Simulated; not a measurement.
# Travelling and decaying states in Li₂NH

Li₂NH (space group R3m, No. 160), with a = 3.603 Å and c = 9.097 Å. The states were computed for this cell by PBE. Shown are waves along the normal of the (110) plane, without any component across it: on the right those that travel, on the left how fast the others decay. Energies count from the highest filled level.

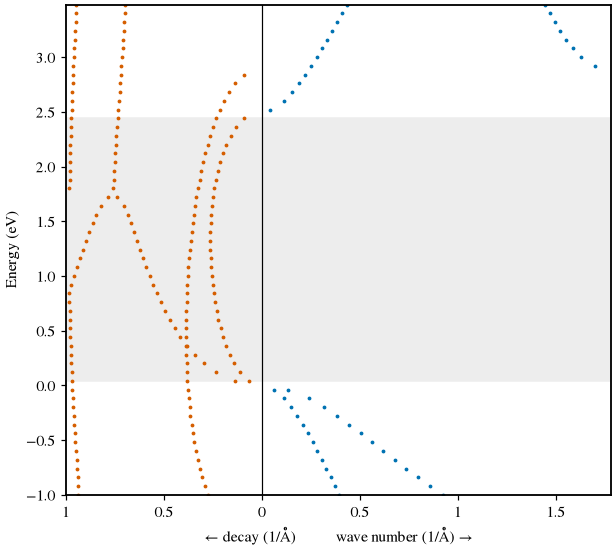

In the shaded range no wave travels along this direction; there every state dies off. The slowest one falls off by a factor e over 3.8 Å where it decays the fastest, 1.3 eV above the lower edge of that range. The chance to tunnel goes with the square of the amplitude: a layer 1.0 nm thick passes of the order of exp(−2 × 0.26 × 10) = 0.005 of the waves at that energy. PBE makes the gap too small as a rule, and with it the decay. Whether Li₂NH takes this structure at room conditions isn't tested here.

Measured cost: 32 s on 2 threads of Arm Neoverse N1, shared host (SCF and transmission, PBE, Li2HN, 4 atoms, k-mesh 12×12×12, cutoff 420 eV).
